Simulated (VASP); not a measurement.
# Neighbours in Ho, shell by shell

Ho in the hexagonal space group P6₃/mmc, a = 3.603 Å and c = 5.583 Å. Cell and atoms were relaxed with PBE in VASP.

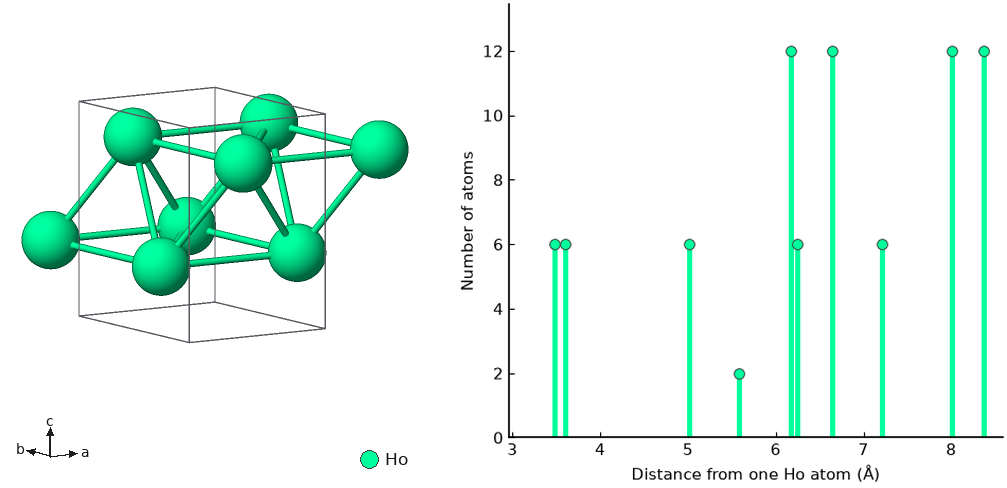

Counting outward from one Ho, the atoms come in shells: 6 Ho at 3.48 Å, 6 Ho at 3.60 Å, 6 Ho at 5.01 Å and 2 Ho at 5.58 Å. These are the distances at which a pair distribution function of the crystal peaks.

```
distance (Å)  element  atoms
       3.481       Ho      6
       3.603       Ho      6
       5.010       Ho      6
       5.583       Ho      2
       6.171       Ho     12
       6.240       Ho      6
       6.645       Ho     12
       7.206       Ho      6
       8.002       Ho     12
       8.373       Ho     12
```

Run time: 1.7 min on 4 MPI ranks of Intel Xeon 6975P-C (Granite Rapids), shared host (VASP, cell relaxation, PBE, spin-polarised, Ho, 2 atoms, k-mesh 15×15×8, cutoff 450 eV).
